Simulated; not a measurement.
**Do the potentials matter for GW? MgO (Fm-3m) at Γ**

Aim: G0W0 levels of MgO (Fm-3m) at Γ with PAW set soft_1, hard PAW, norm-conserving and all-electron data.

Calculated with an electronic-structure code; G0W0 on PBE, plane waves, several kinds of atomic data.

## Step 1: The starting structure

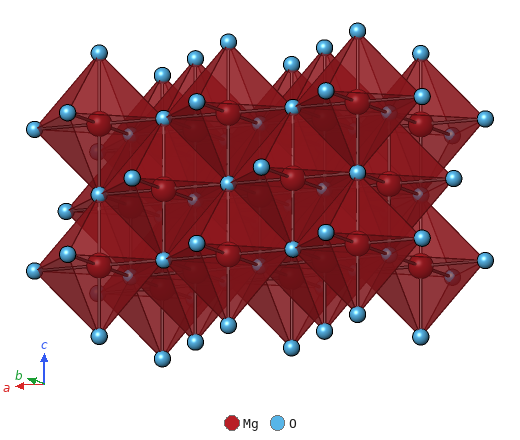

The cell as given, from a free direction (magnesium red, oxygen blue). 2×1×1 cells are drawn. This picture shows the conventional cell, with its axes. Some periodic images of atoms are drawn too.

The cell and positions are those that the Materials Project relaxed with its own functionals (PBE, PBE+U or r2SCAN), kept fixed.

## Step 2: PAW set soft_1 data

Now the one-shot GW correction: screening in the RPA, then the self-energy of the levels asked for. This step takes PAW set soft_1 files.

This step: G0W0 on PBE, plane waves, PAW; PAW set soft_1.

File input.yaml:

```yaml
crystal:
  lattice:
    - [0.0, 2.0970013927, 2.0970013927]
    - [2.0970013927, 0.0, 2.0970013927]
    - [2.0970013927, 2.0970013927, 0.0]
  atoms:
    - { symbol: Mg, position: [0.0, 0.0, 0.0] }
    - { symbol: O, position: [0.5, 0.5, 0.5] }
kpoints:
  mp_grid: { grid: [6, 6, 6] }
hamiltonian:
  xc: pbe
  pseudopotentials: { kind: paw, paw: { folder: soft_1 } }
scf:
  occupations: { method: fixed }
gw:
  n_empty_bands: 76
  ecut_chi: 150.0
  qp_bands: [v6, c3]
  qp_kpoints: [[0, 0, 0]]
  screening: { model: contour_deformation }
```

Started as:

```sh
$ dft run input.yaml --threads 3 --pin off --max-ram 92160MiB --backend cuda --events-out ev --progress --plain --runs-dir out --devices 1 --max-vram 13GiB
```

Numbers of over 12 decimals in the logs are rounded to 6 here.

The program printed:

```text
GPUs: using 1 of 1 available (devices: 1).
Engine: dft, x86_64-unknown-linux-gnu
Pseudopotentials: kind: paw
Pseudopotential: Mg, paw, valence charge 10, recommended cutoff 420 eV (normal), soft_1/Mg.paw
Pseudopotential: O, paw, valence charge 6, recommended cutoff 420 eV (normal), soft_1/O.paw
Functional definition: PBE
  parameter kappa = 0.804
  parameter beta = 0.066725
  exchange = pbe_x(kappa = kappa, mu = beta*pi^2/3)
  correlation = pbe_c(beta = beta)
device memory: the entry about to start is reckoned to put 0.4 GiB on a device that reports 45.1 GiB free (of which the cap on the GPU budget leaves the run 13.0 GiB)
GPU FFT provider: cuFFT
GPU libraries: cuBLAS 13.8.2, cuFFT 12.4.0, cuSOLVER 12.3.4
Crystal: 2 atoms, lattice volume = 18.443 Å³
Basis set: ecut = 420 eV, 339 PW (Γ)
Bands: 12, of which v1, the nominal top of the filled ones, is band 8 counted from 1 (7 counted from 0)
Symmetry: 48 space group operations
Space group: Fm-3m (ITA 225), of the structure as read, at distance tolerance 2.6e-5 Å
k-points: 16 of 216
Non-local potential: Mg, projectors of the file, l = 0: 3, l = 1: 2, l = 2: 1
Non-local potential: O, projectors of the file, l = 0: 2, l = 1: 2, l = 2: 1
PAW form: soft (Blöchl's): semilocal exchange-correlation on the pseudo side does not see the compensation charge
PAW one-centre angular grid: Mg, 110 points (default); XC on 64 Gauss nodes
PAW one-centre angular grid: O, 110 points (default); XC on 64 Gauss nodes
Initial density: superposition of atomic densities (chi_scale 0.1, normalization cell, long waves kept (reshape's long-wave potential 0.00 eV rms))
Initial wavefunctions: pseudopotential atomic-orbital guess
GPU buffer pool allocated for 8000 grid points (all kernels)
GPU transforms: local potential and band sums: pruned to the plane-wave sphere, on 20×20×20
Functional: x = pbe(κ = 0.804, μ = 0.219515), c = pbe(β = 0.066725)
SCF iter   1: F=—  HF=-2494.086149 eV  |F-HF|=—  |Δ(HF+E_count)|=         —  Δρ=7.13e-2  dr2=5.03e-1  ethr=3.10e-3  ⟨swp⟩=4.1  Hψ=1089  notcnv=0  defer=11
preconditioner: auto → none  [insulator: Δε(μ)=4.534 eV  Ē_g=18.511 eV  n_scr=8 (ndim 8)  ℏωp=24.5 eV  f_vac=0.000  ε∞_Penn≈2.7]
SCF iter   2: F=—  HF=-2494.070112 eV  |F-HF|=—  |Δ(HF+E_count)|=   1.60e-2  Δρ=2.86e-2  dr2=8.04e-2  ethr=3.10e-3  ⟨swp⟩=2.8  Hψ=418  notcnv=0  defer=26
SCF iter   3: F=—  HF=-2494.119430 eV  |F-HF|=—  |Δ(HF+E_count)|=   4.93e-2  Δρ=4.64e-3  dr2=2.51e-3  ethr=5.03e-4  ⟨swp⟩=2.4  Hψ=331  notcnv=0  defer=28
SCF iter   4: F=—  HF=-2494.122647 eV  |F-HF|=—  |Δ(HF+E_count)|=   3.22e-3  Δρ=2.78e-3  dr2=9.62e-4  ethr=1.57e-5  ⟨swp⟩=2.3  Hψ=336  notcnv=0  defer=30
SCF iter   5: F=—  HF=-2494.122366 eV  |F-HF|=—  |Δ(HF+E_count)|=   2.81e-4  Δρ=3.01e-4  dr2=8.51e-6  ethr=6.01e-6  ⟨swp⟩=2.0  Hψ=269  notcnv=0  defer=30
SCF iter   6: F=-2494.122374 eV  HF=-2494.122374 eV  |F-HF|=1.47e-8  |Δ(HF+E_count)|=   7.95e-6  Δρ=2.38e-5  dr2=3.19e-8  ethr=6.25e-10  ⟨swp⟩=3.9  Hψ=882  notcnv=0
SCF 1 converged in 6 iterations: F = -2494.122374 eV  dr2 = 3.19e-8
[...]
device memory: the entry about to start is reckoned to put 0.4 GiB on a device that reports 47.9 GiB free (of which the cap on the GPU budget leaves the run 13.0 GiB)
NSCF: frozen V_eff on 16 k-points, pencils in batches of 32, up to order 48
[...]
device memory: the entry about to start is reckoned to put 1.0 GiB on a device that reports 49.3 GiB free (of which the cap on the GPU budget leaves the run 13.0 GiB)
NSCF: frozen V_eff on 16 k-points
G₀W₀ screening: q 1/16
[... further progress lines ...]
device memory: the entry about to start is reckoned to put 0.2 GiB on a device that reports 51.3 GiB free (of which the cap on the GPU budget leaves the run 13.0 GiB)
NSCF: frozen V_eff on 1 k-points
device memory: the entry about to start is reckoned to put 0.2 GiB on a device that reports 51.2 GiB free (of which the cap on the GPU budget leaves the run 13.0 GiB)
NSCF: frozen V_eff on 1 k-points
SCF converged after 6 iterations
Free energy (F): -2494.122374 eV
Harris-Foulkes:  -2494.122374 eV  (|F-HF|=1.47e-8)
Internal energy: -2494.122374 eV  (E = F + TS)
E sigma→0 (E₀):  -2494.122374 eV
Fermi energy:    8.216850 eV
--- Per-component energies (eV) ---
  E_band       = -290.998772
  E_kinetic    = 243.936855
  E_local      = -1684.899739  (includes V_loc(G=0)·N_el)
  E_nonlocal   = 246.938549
  E_hartree    = 558.948952
  E_xc         = -100.780749
  E_vxc        = -129.131321  (∫ρ·V_xc dr)
  E_paw        = -463.348354  (= ΣΔE_a)
  E_vpaw       = -85.745978  (= ΣTr[D̂ρ^β])
  E_aug_tail   = 0.000768  (compensation charges beyond the density's cutoff)
  E_ewald      = -1294.918655
  E_smearing   = -0.000000  (= −TS)
  E_closure    = -0.000000  (closes the sum)
  Σ components = -2494.122374   (vs F -2494.122374, Δ=0.00e0)
--- Band table (eV; the first three rows and the last of 16) ---
  k-point 0: bands = [... 4 lower, -9.0979, 8.2168, 8.2168, 8.2168, 13.0893, 24.1070, 24.1070, 24.1070]
  k-point 1: bands = [... 4 lower, -8.7986, 6.7034, 8.0404, 8.0404, 14.5075, 21.7676, 24.6906, 24.6906]
  k-point 2: bands = [... 4 lower, -8.1271, 4.5194, 7.7105, 7.7105, 16.0077, 20.6548, 24.9537, 24.9537]
  k-point 15: bands = [... 4 lower, -7.4723, 4.6430, 5.9642, 6.5349, 18.8406, 19.7990, 20.8196, 24.9274]
--- G₀W₀: contour deformation, 6 samples at zero and on the imaginary axis and 7 off it, 216 q-points, 76 empty bands' worth ---
  eigenvalues of the whole cell's RPA ε∞ on this k-mesh (on a slab, of 1 + 4πα/V) = 3.0481, 3.0481, 3.0481; static W/v taken at q = 0 is 0.328076
  bands read: the sum over 84 bands ends inside a degenerate multiplet in 2 slots, whose members it reads at an even weight; the widest, k=1: bands 84 to 85 (counted from 1) at 1/2 each
  `?` marks the rows in doubt; gw_qp.tsv's column doubts and the gw_qp event give each row's grounds
    ik  band        ε_KS         Σx   Σc(E_QP)       V_xc       Z   E_QP_lin       E_QP  E_QP is
     0     3    -30.7453   -52.8183     9.0517   -37.2820  0.8216   -37.9004   -37.2298  root ?
     0     4    -30.7453   -52.8183     9.0517   -37.2820  0.8216   -37.9004   -37.2298  root ?
     0     5     -9.0979   -31.9211     9.7760   -20.0956  0.6439   -11.0251   -11.1475  root ?
     0     6      8.2168   -26.4963     4.1997   -20.9598  0.7915     6.8641     6.8802  root
     0     7      8.2168   -26.4963     4.1997   -20.9598  0.7915     6.8641     6.8802  root
     0     8      8.2168   -26.4963     4.1997   -20.9598  0.7915     6.8641     6.8802  root
     0     9     13.0893   -10.1087    -3.6964   -14.9022  0.8470    14.1930    14.1864  root
     0    10     24.1070    -3.7241    -4.8700    -9.6550  0.8368    25.1785    25.1680  root
     0    11     24.1070    -3.7241    -4.8700    -9.6550  0.8368    25.1785    25.1680  root
```

The job ended after 9.3 s (1 × NVIDIA H100 80GB HBM3 (shared by 6 runs) with 3 threads of AMD EPYC 7R13 (Zen 3), shared host; peak memory 0.99 GiB).

The column dr2 measures how far the density is from self-consistency, as an energy; F and HF (Harris–Foulkes) agree once it is small.

This step gave:

```
bands summed                                 : 84
RPA ε∞ on this mesh (eigenvalues)            : 3.048, 3.048, 3.048
plane waves in the screening matrix          : 65
q-points in the mesh                         : 216
least direct G0W0 gap on the computed points : 7.306 eV
```

## Step 3: Hard PAW data

This step: G0W0 on PBE, plane waves, PAW.

Edit input.yaml of step 2 so:

```diff
@@ -12,3 +12,3 @@
   xc: pbe
-  pseudopotentials: { kind: paw, paw: { folder: soft_1 } }
+  pseudopotentials: { kind: paw, source: dft }
 scf:
```

The program printed:

```text
GPUs: using 1 of 1 available (devices: 1).
[...]
GPU FFT provider: cuFFT
GPU libraries: cuBLAS 13.8.2, cuFFT 12.4.0, cuSOLVER 12.3.4
Crystal: 2 atoms, lattice volume = 18.443 Å³
Basis set: ecut = 930 eV, 1243 PW (Γ)
Bands: 12, of which v1, the nominal top of the filled ones, is band 8 counted from 1 (7 counted from 0)
[... 1 set-up line left out ...]
[...]
k-points: 16 of 216
[...]
GPU buffer pool allocated for 46656 grid points (all kernels)
[...]
SCF iter   1: F=—  HF=-2494.360095 eV  |F-HF|=—  |Δ(HF+E_count)|=         —  Δρ=8.36e-2  dr2=6.41e-1  ethr=3.10e-3  ⟨swp⟩=4.6  Hψ=982  notcnv=0  defer=26
[...]
SCF iter   6: F=-2494.156294 eV  HF=-2494.156294 eV  |F-HF|=3.59e-8  |Δ(HF+E_count)|=   1.11e-5  Δρ=3.01e-5  dr2=8.48e-8  ethr=6.25e-10  ⟨swp⟩=4.3  Hψ=958  notcnv=0
SCF 1 converged in 6 iterations: F = -2494.156294 eV  dr2 = 8.48e-8
[...]
NSCF: frozen V_eff on 16 k-points, pencils in batches of 32, up to order 48
[...]
NSCF: frozen V_eff on 16 k-points
G₀W₀ screening: q 1/16
[... further progress lines ...]
[...]
SCF converged after 6 iterations
Free energy (F): -2494.156294 eV
[...]
Internal energy: -2494.156294 eV  (E = F + TS)
E sigma→0 (E₀):  -2494.156294 eV
Fermi energy:    8.233099 eV
[...]
--- Band table (eV; the first three rows and the last of 16) ---
  k-point 0: bands = [... 4 lower, -9.0810, 8.2331, 8.2331, 8.2331, 13.0982, 24.1254, 24.1254, 24.1254]
  k-point 1: bands = [... 4 lower, -8.7837, 6.7175, 8.0556, 8.0556, 14.5178, 21.7843, 24.7104, 24.7104]
  k-point 2: bands = [... 4 lower, -8.1162, 4.5312, 7.7237, 7.7237, 16.0144, 20.6729, 24.9522, 24.9522]
  k-point 15: bands = [... 4 lower, -7.4610, 4.6542, 5.9764, 6.5476, 18.8479, 19.8195, 20.8318, 24.9306]
[...]
0     3    -30.7560   -52.8046     9.0905   -37.2697  0.8212   -37.8599   -37.2004  root ?
     0     4    -30.7560   -52.8046     9.0905   -37.2697  0.8212   -37.8599   -37.2004  root ?
     0     5     -9.0810   -31.9392     9.7703   -20.1190  0.6473   -11.0155   -11.1310  root ?
     0     6      8.2331   -26.4978     4.1629   -20.9625  0.7914     6.8437     6.8607  root
     0     7      8.2331   -26.4978     4.1629   -20.9625  0.7914     6.8437     6.8607  root
     0     8      8.2331   -26.4978     4.1629   -20.9625  0.7914     6.8437     6.8607  root
     0     9     13.0982   -10.0977    -3.7011   -14.8914  0.8472    14.1973    14.1908  root
     0    10     24.1254    -3.7003    -4.8874    -9.6462  0.8369    25.1947    25.1839  root
     0    11     24.1254    -3.7003    -4.8874    -9.6462  0.8369    25.1947    25.1839  root
```

It took 14 s on 1 × NVIDIA H100 80GB HBM3 (shared by 6 runs) with 3 threads; peak memory 1 GiB; 13 s of CPU time.

Numbers from this step:

- bands summed: 84
- RPA ε∞ on this mesh (eigenvalues): 3.052, 3.052, 3.052
- plane waves in the screening matrix: 65
- q-points in the mesh: 216
- least direct G0W0 gap on the computed points: 7.330 eV

## Step 4: Norm-conserving data

This step: G0W0 on PBE, plane waves, norm-conserving pseudopotentials.

Edit input.yaml of step 3 so:

```diff
@@ -12,3 +12,3 @@
   xc: pbe
-  pseudopotentials: { kind: paw, source: dft }
+  pseudopotentials: { kind: nc }
 scf:
```

The program printed:

```text
GPUs: using 1 of 1 available (devices: 1).
[...]
GPU FFT provider: cuFFT
GPU libraries: cuBLAS 13.8.2, cuFFT 12.4.0, cuSOLVER 12.3.4
Crystal: 2 atoms, lattice volume = 18.443 Å³
Basis set: ecut = 1240 eV, 1837 PW (Γ)
Bands: 12, of which v1, the nominal top of the filled ones, is band 8 counted from 1 (7 counted from 0)
[... 1 set-up line left out ...]
[...]
k-points: 16 of 216
[...]
0     6      8.2064   -26.5188     4.1770   -20.9728  0.7916     6.8207     6.8376  root
     0     7      8.2064   -26.5188     4.1770   -20.9728  0.7916     6.8207     6.8376  root
     0     8      8.2064   -26.5188     4.1770   -20.9728  0.7916     6.8207     6.8376  root
     0     9     13.0809   -10.1017    -3.7215   -14.8968  0.8473    14.1607    14.1545  root
     0    10     24.1020    -3.7150    -4.8993    -9.6649  0.8372    25.1631    25.1527  root
     0    11     24.1020    -3.7150    -4.8993    -9.6649  0.8372    25.1631    25.1527  root
[key lines of the parts left out:]
SCF converged after 7 iterations
Free energy (F): -2083.376570 eV
Fermi energy:    8.206441 eV
```

It took 13 s on 1 × NVIDIA H100 80GB HBM3 (shared by 6 runs) with 3 threads; peak memory 1 GiB.

This step gave:

```yaml
bands_summed: 84
rpa_eps_infinity_on_this_mesh_eigenvalues: 3.053, 3.053, 3.053
plane_waves_in_the_screening_matrix: 65
least_direct_g0w0_gap_on_the_computed_points: 7.317 eV
```

## Step 5: All-electron data

This step: G0W0 on PBE, plane waves, all-electron datasets made for the crystal.

Edit input.yaml of step 4 so:

```diff
@@ -12,3 +12,3 @@
   xc: pbe
-  pseudopotentials: { kind: nc }
+  pseudopotentials: { kind: all_electron }
 scf:
```

The program printed:

```text
GPUs: using 1 of 1 available (devices: 1).
[...]
GPU FFT provider: cuFFT
GPU libraries: cuBLAS 13.8.2, cuFFT 12.4.0, cuSOLVER 12.3.4
Crystal: 2 atoms, lattice volume = 18.443 Å³
Basis set: ecut = 2805 eV, 6231 PW (Γ), exchange–correlation on 108×108×108 points (8 copies of the dense FFT grid, shifted against one another)
Bands: 14, of which v1, the nominal top of the filled ones, is band 10 counted from 1 (9 counted from 0)
[...]
0     8      8.2462   -26.4955     4.1667   -20.9620  0.7917     6.8626     6.8794  root
     0     9      8.2462   -26.4955     4.1667   -20.9620  0.7917     6.8626     6.8794  root
     0    10      8.2462   -26.4955     4.1667   -20.9620  0.7917     6.8626     6.8794  root
     0    11     13.1104   -10.1041    -3.7220   -14.8992  0.8474    14.1898    14.1836  root
     0    12     24.1308    -3.7192    -4.9032    -9.6712  0.8372    25.1911    25.1795  root
     0    13     24.1308    -3.7192    -4.9032    -9.6712  0.8372    25.1911    25.1795  root
[key lines of the parts left out:]
SCF converged after 7 iterations
Free energy (F): -7502.644927 eV
Fermi energy:    8.246186 eV
```

Wall time 15 s (1 × NVIDIA H100 80GB HBM3 (shared by 6 runs) with 3 threads); peak memory 1.4 GiB.

This step gave:

```yaml
bands_summed: 86
rpa_eps_infinity_on_this_mesh_eigenvalues: 3.058, 3.058, 3.058
plane_waves_in_the_screening_matrix: 65
least_direct_g0w0_gap_on_the_computed_points: 7.304 eV
```

## Step 6: The levels at Γ

PBE levels at Γ, in eV from the top filled level at Γ, which need not be the valence top:

```tsv
band	PAW set soft_1	hard PAW	norm-conserving	all-electron
v6	-38.962	-38.989	-39.062	-38.991
v5	-38.962	-38.989	-39.062	-38.991
v4	-17.315	-17.314	-17.292	-17.314
v3	0.000	0.000	0.000	0.000
v2	0.000	0.000	0.000	0.000
v1	0.000	0.000	0.000	0.000
c1	4.873	4.865	4.874	4.864
c2	15.890	15.892	15.896	15.885
c3	15.890	15.892	15.896	15.885
```

G0W0 levels at Γ, in eV from the top filled level at Γ, which need not be the valence top:

```tsv
band	PAW set soft_1	hard PAW	norm-conserving	all-electron
v6	-44.110	-44.061	-44.179	-44.059
v5	-44.110	-44.061	-44.179	-44.059
v4	-18.028	-17.992	-17.974	-18.047
v3	0.000	0.000	0.000	0.000
v2	0.000	0.000	0.000	0.000
v1	0.000	0.000	0.000	0.000
c1	7.306	7.330	7.317	7.304
c2	18.288	18.323	18.315	18.300
c3	18.288	18.323	18.315	18.300
```

Times are wall times on 1 × NVIDIA H100 80GB HBM3 (shared by 6 runs) with 3 threads of AMD EPYC 7R13 (Zen 3), shared host, good to a factor of about two.

```tsv
data	cutoff (eV)	plane waves	electrons	time	host memory (GiB)
PAW set soft_1	420	339	16.0	9.3 s	0.99
hard PAW	930	1243	16.0	14 s	1.0
norm-conserving	1240	1837	16.0	13 s	1.0
all-electron	2805	6231	20.0	15 s	1.4
```

## Step 7: Results

```
PAW set soft_1  : direct gap at Γ 7.31 eV (start 4.87 eV)
hard PAW        : direct gap at Γ 7.33 eV (start 4.87 eV)
norm-conserving : direct gap at Γ 7.32 eV (start 4.87 eV)
all-electron    : direct gap at Γ 7.30 eV (start 4.86 eV)
settings        : 6×6×6 mesh, 76 empty bands, screening to 150 eV
```

Against the all-electron run, the direct G0W0 gap at Γ differs by +0.002 eV (PAW set soft_1), +0.03 eV (hard PAW) and +0.01 eV (norm-conserving), and the starting gap by +0.01, +0.001 and +0.01 eV. The largest difference in any level is −0.12 eV, for v6 on norm-conserving data. All runs share mesh, empty bands and screening cutoff, which are modest; harder data converge more slowly in bands, so part of the differences is basis error.

[Paths, hosts, dates, memory and timing lines, banners, echoed tables and standing remarks are left out of the program output.]

[Logs are printed without paths, hosts, clocks, repeated set-up lines and the standing remarks that a program may print on its own settings, such as how far it seeks lower states.]

[Runs of the session that timed out or met a known fault of the program may be left out.]

[Cells called generated may have been cut or substituted from an entry of the Crystallography Open Database or the Materials Project.]

[Hosts, paths, dates, database ids (printed as entryN), source tags and the programs' standing remarks are cut or masked in the printed files.]
